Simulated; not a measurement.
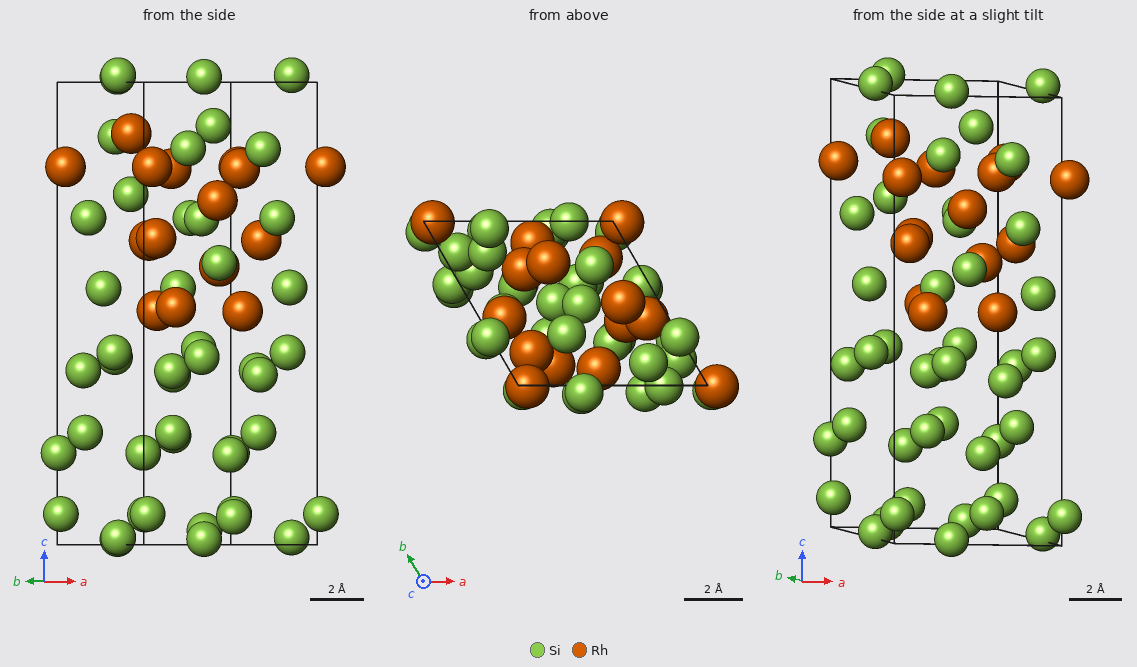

A spheres-only picture of a periodic stack of two materials, seen from the side, from above and from the side at a slight tilt; the box is the simulation cell in a reduced setting, and 1×1 cells are drawn in the plane (a layer on the cell's face shows at both ends).

Give the two components and their Miller indices.

Si (1 1 1) (Fd-3m, 18 atoms) and SiRh (1 1 1) (P2_13, 24 atoms).

Give the in-plane cell and the period of the stack.

The in-plane vectors are 6.62 and 6.62 Å long, those of Si, to which SiRh is strained; the stack repeats after 17.6 Å.

The atoms and the stacking vector were relaxed with DFT LDA, scalar-relativistic, plane waves, PAW, the in-plane cell held. The two parents, named as they started, are listed structures, not always the stable forms, and thin layers can change their stacking on relaxation.

The LDA cell relaxation behind this (42 atoms in its input) took 9.3 min (wall time) on 8 threads of AMD EPYC 9R45 (Zen 5), with a peak memory of 7.6 GiB. The host was shared, and the program was a development build.
